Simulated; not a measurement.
# Mo: Eliashberg function

Mo, cubic, space group Im3̄m (No. 229); a = 3.162 Å. Computed with PBE: phonons by linear response on 4 × 4 × 4 wavevectors.

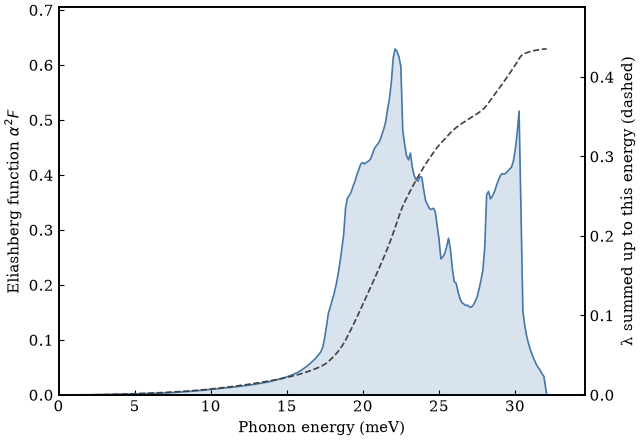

α²F counts the phonons at each energy, weighted by how strongly they scatter electrons at the Fermi level; λ is twice the integral of α²F(ω)/ω. The dashed line ends at λ = 0.44. Half of it comes from phonons under 22.2 meV. The logarithmic mean of the phonon energies, weighted by the coupling, is 21.9 meV. With μ* = 0.1 for the Coulomb repulsion the Allen–Dynes formula turns these numbers into a superconducting transition near 2 K, an estimate that depends strongly on λ and μ*. The measured transition lies at 0.92 K.

Cost of the run (DFPT phonons and electron-phonon coupling, PBE, Mo, 1 atom, k-mesh 16×16×16, cutoff 979.6 eV, q-mesh 4×4×4): 2 min of wall time on 16 threads of Arm Neoverse V1, shared host.
